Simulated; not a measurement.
# Cs2NaYF6: unfolded bands, part 2 of 2

Wanted: the spectral function A(k,E) of Cs2NaYF6 along the parent's path. Spin–orbit coupling is left out of the bands unless a step names it.

DFT, LDA, plane-wave PAW, default files, scalar-relativistic (the session's first sound run).

So far, gap on the k-mesh (eV): step 2 (unfolding onto the small cell) 6.66.

The database entry behind the starting cell has ideal inner coordinates that were not refined, so it need not match the best structure at ambient conditions.

**3. With PBEsol**

This step: DFT, PBEsol, plane-wave PAW, default files, scalar-relativistic.

The run is repeated with PBEsol on the same cell, to see how much the levels hang on the functional.

input.yaml reads:

```yaml
crystal:
  lattice:
    - [0.0, 4.5375, 4.5375]
    - [4.5375, 0.0, 4.5375]
    - [4.5375, 4.5375, 0.0]
  atoms:
    - { symbol: Cs, position: [0.75, 0.75, 0.75] }
    - { symbol: Cs, position: [0.25, 0.25, 0.25] }
    - { symbol: "Y", position: [0.0, 0.0, 0.0] }
    - { symbol: Na, position: [0.5, 0.5, 0.5] }
    - { symbol: F, position: [0.75, 0.75, 0.25] }
    - { symbol: F, position: [0.25, 0.25, 0.75] }
    - { symbol: F, position: [0.75, 0.25, 0.75] }
    - { symbol: F, position: [0.25, 0.75, 0.75] }
    - { symbol: F, position: [0.25, 0.75, 0.25] }
    - { symbol: F, position: [0.75, 0.25, 0.25] }
kpoints:
  mp_grid: { grid: [6, 6, 6] }
scf:
  occupations: { method: fermi_dirac, width: 0.02 }
  n_extra_bands: 11
hamiltonian:
  xc: pbesol
  pseudopotentials: { kind: paw }
output:
  forces: true
  stress: true
  eigenstates:
    kpoints:
      - [0.0, 0.0, 0.0]
      - [0.0625, 0.0, 0.0625]
      - [0.125, 0.0, 0.125]
      - [0.1875, 0.0, 0.1875]
      - [0.25, 0.0, 0.25]
      - [0.3125, 0.0, 0.3125]
      # [... 45 more points ...]
      - [-0.375, -0.375, 0.0]
      - [-0.4375, -0.4375, 0.0]
    e_range: [-7.0, 6.0]
    unfold: { supercell_matrix: [[0, 1, 1], [1, 0, 1], [1, 1, 0]] }
```

Started as:

```
> dft run input.yaml --threads 4 --pin off --max-ram 8192MiB --backend cpu --events-out ev --progress --plain --runs-dir out
```

Numbers of over 12 decimals in the logs are rounded to 6 here.

Log:

```text
[...]
Crystal: 10 atoms, lattice volume = 186.844 Å³
Basis set: ecut = 420 eV, 3695 PW (Γ), exchange–correlation on 90×90×90 points (8 copies of the dense FFT grid, shifted against one another)
Bands: 51, of which v1, the nominal top of the filled ones, is band 40 counted from 1 (39 counted from 0)
Symmetry: 48 space group operations
[...]
k-points: 16 of 216
[...]
SCF iter   1: F=—  HF=-21261.503355 eV  |F-HF|=—  |Δ(HF+E_count)|=         —  Δρ=1.19e-2  dr2=1.78e-1  ethr=1.77e-3  ⟨swp⟩=7.2  Hψ=3632  notcnv=0
[...]
SCF iter   6: F=-21261.456596 eV  HF=-21261.456596 eV  |F-HF|=7.48e-8  |Δ(HF+E_count)|=   3.35e-6  Δρ=6.03e-6  dr2=5.38e-8  ethr=1.25e-10  ⟨swp⟩=10.5  Hψ=3683  notcnv=0
SCF 1 converged in 6 iterations: F = -21261.456596 eV  dr2 = 5.38e-8
[...]
NSCF: frozen V_eff on 53 k-points
SCF converged after 6 iterations
Free energy (F): -21261.456596 eV
[...]
Internal energy: -21261.456596 eV  (E = F + TS)
E sigma→0 (E₀):  -21261.456596 eV
Fermi energy:    5.633449 eV
[...]
--- Forces (eV/Å), atoms counted from 1 ---
  atom   1  Cs     0.00000000    -0.00000000    -0.00000000
  atom   2  Cs     0.00000000    -0.00000000    -0.00000000
  atom   3  Y     -0.00000000     0.00000000    -0.00000000
  atom   4  Na     0.00000000    -0.00000000     0.00000000
  atom   5  F      0.00000000    -0.00000000     1.24901740
  atom   6  F      0.00000000     0.00000000    -1.24901740
  atom   7  F     -0.00000000     1.24901740    -0.00000000
  atom   8  F      1.24901740     0.00000000     0.00000000
  atom   9  F      0.00000000    -1.24901740     0.00000000
  atom  10  F     -1.24901740    -0.00000000    -0.00000000
  max |Σ_I F_I| component: 2.22e-16 eV/Å
--- Stress (GPa, compression-positive) ---
       -3.722414       0.000000      -0.000000
       -0.000000      -3.722414      -0.000000
        0.000000      -0.000000      -3.722414
  P = ⅓ Tr σ = -3.7224 GPa (-37.224 kbar)
--- Band table (eV; the first three rows and the last of 16) ---
  k-point 0: bands = [... 36 lower, 2.1436, 2.1872, 2.1872, 2.1872, 9.0047, 9.6071, 9.6071, 9.6071, ... 7 higher]
  k-point 1: bands = [... 36 lower, 2.1171, 2.1517, 2.1517, 2.1617, 9.3202, 9.6231, 9.6231, 9.6240, ... 7 higher]
  k-point 2: bands = [... 36 lower, 2.0601, 2.0863, 2.0863, 2.0925, 9.6552, 9.6552, 9.6741, 10.1077, ... 7 higher]
  k-point 15: bands = [... 36 lower, 1.9211, 1.9300, 2.0133, 2.1460, 9.7203, 9.7486, 9.7652, 10.9895, ... 7 higher]
```

Wall time 6.2 s (4 threads of Intel Xeon Platinum 8488C (Sapphire Rapids), shared host); peak memory 0.73 GiB.

This step gave:

```
free energy       : -21261.4566 eV
Fermi energy      : 5.633 eV
pressure          : -3.722 GPa
gap on the k-mesh : 6.818 eV
```

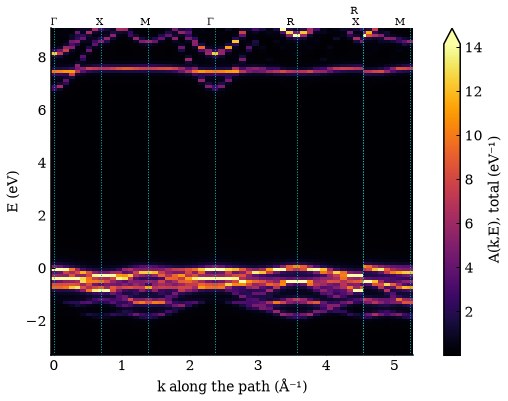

A(k,E), total over k along the path and E. Zero: valence-band maximum.

Peaks of A(k,E) at the labelled points: for each region the eleven nearest the zero at most, each over 6 % of that point's highest, and the highest may be left out; weight and spread sum the levels within three half widths or 0.3 eV, so near peaks share levels. Peaks of the spectral function:

```tsv
point	weight on	E (eV)	A (1/eV)	weight near the peak	rms spread of levels (eV)
Γ	total	-0.69	19.19	2.975	0.017
Γ	total	-0.37	19.56	3.024	0.012
Γ	total	-0.05	18.86	2.995	0.001
Γ	total	6.83	6.165	0.982	0
Γ	total	7.43	11.49	1.818	0
Γ	total	8.13	12.5	1.952	0
X	total	-1.83	2.028	0.302	0
X	total	-1.23	4.977	0.727	0.012
X	total	-0.87	13.72	3.03	0.058
X	total	-0.75	8.928	4.291	0.144
X	total	-0.53	9.693	5.838	0.172
X	total	-0.31	18.83	4.951	0.103
X	total	7.57	7.099	1.415	0.029
X	total	8.61	6.628	1.065	0.011
M	total	-1.83	4.585	0.698	0
M	total	-1.33	8.571	2.273	0.045
M	total	-1.25	9.772	2.273	0.045
M	total	-0.77	12.29	2.709	0.107
M	total	-0.53	5.75	3.162	0.17
M	total	-0.17	12.65	3.31	0.103
M	total	-0.01	7.515	3	0.088
M	total	7.57	8.144	1.585	0.028
M	total	8.57	5.958	0.935	0.004
R	total	-1.83	6.204	0.987	0
R	total	-1.25	12.52	1.954	0
R	total	-0.51	19.18	3.026	0.024
R	total	0.01	19.02	3.005	0.002
R	total	7.43	7.433	1.182	0
R	total	8.83	18.52	2.957	0
```

Edge weights, by row:

```tsv
state (among the solved points)	E (eV)	k1	k2	k3	weight
valence top	0	0.5	0.5	0.5	1
conduction bottom	6.818	0	0	0	0.982
conduction bottom	6.818	0.5	0.5	0.5	0.018
```

Side by side:

```tsv
quantity	this run	base run	difference
gap on the k-mesh (eV)	6.8175	6.6564	0.161
```

One result that differs is the gap on the k-mesh, 6.82 eV against 6.66 eV.

At this level the gap is 6.82 eV on the k-mesh of the self-consistent run, which can miss the band edges. The largest force, 1.25 eV/Å, shows that the atoms would still move at this level, mesh and basis. At -3.7 GPa the cell is away from the equilibrium volume of this level: left free, it would shrink.

**4. Results**

```yaml
least_gap_of_the_main_run_on_its_meshes_and_path: 6.66 eV
valence_top_among_the_solved_points: 0.00 eV, weight 1.00 at (0.50, 0.50, 0.50) of the small cell's zone
conduction_bottom_among_the_solved_points: 6.66 eV, weight 0.98 at (0.00, 0.00, 0.00) of the small cell's zone
weight_of_the_stored_levels_near_the_edges_6_ev_each_way_at_most_held_by_levels_of_under_half_a_state: 13 %, in 7.6 levels a point
strongest_listed_peak_within_13_ev_of_the_zero_at_1486p7_ev: 4.1 eV binding, mostly Cs 5p
strongest_listed_peak_within_13_ev_of_the_zero_at_21p2_ev: 0.4 eV binding, mostly F 2p
y_4d_centre_of_the_filled_part: -5.42 eV (1.4 states an atom)
```

In Cs2NaYF6, 71 % of the unfolded weight of the stored levels near the edges (6 eV each way at most) lies in levels of weight 0.8 or more, which follow one band of the small cell, and 13 % in levels under 0.5; close or degenerate levels can share a band's weight without a visible splitting, and the cell has a gap of 6.66 eV. At 21.2 eV the valence spectrum has its highest listed peaks within 10.8 eV at 0.4 eV (F 2p) and 4.1 eV (Cs 5p). At 1486.7 eV the valence spectrum has its highest listed peaks within 13 eV at 0.4 eV (F 2p) and 4.1 eV (Cs 5p). The shell named is the one with most of the intensity, cross sections included, not always the one with most states there. With PBEsol, the gap moves from 6.66 to 6.82 eV. Spin–orbit coupling is left out, which matters for the heavy atoms here. Semilocal Kohn–Sham gaps are too small. The cell isn't relaxed at this level (forces up to 1.29 eV/Å). The small cell is a construct: the lattice that results if the sites told apart by the superstructure are taken as alike. No such crystal need exist. Point labels of the unfolded spectra are those of the small cell's ideal zone; band tables of other cells use their own zones, and a strained cell shifts the points a little. In an ordered cell, fractional weights come from the new period, which folds the small cell's bands onto each other and mixes them.

[Logs are printed without paths, hosts, clocks, repeated set-up lines and the standing remarks that a program may print on its own settings, such as how far it seeks lower states.]

[Hosts, paths, dates, database ids (printed as entryN), source tags and the programs' standing remarks are cut or masked in the printed files.]

[Maps of the electrostatic potential energy from the program leave out the sawtooth potential of an applied field or a dipole correction, so their vacuum need not be flat; work functions include it.]
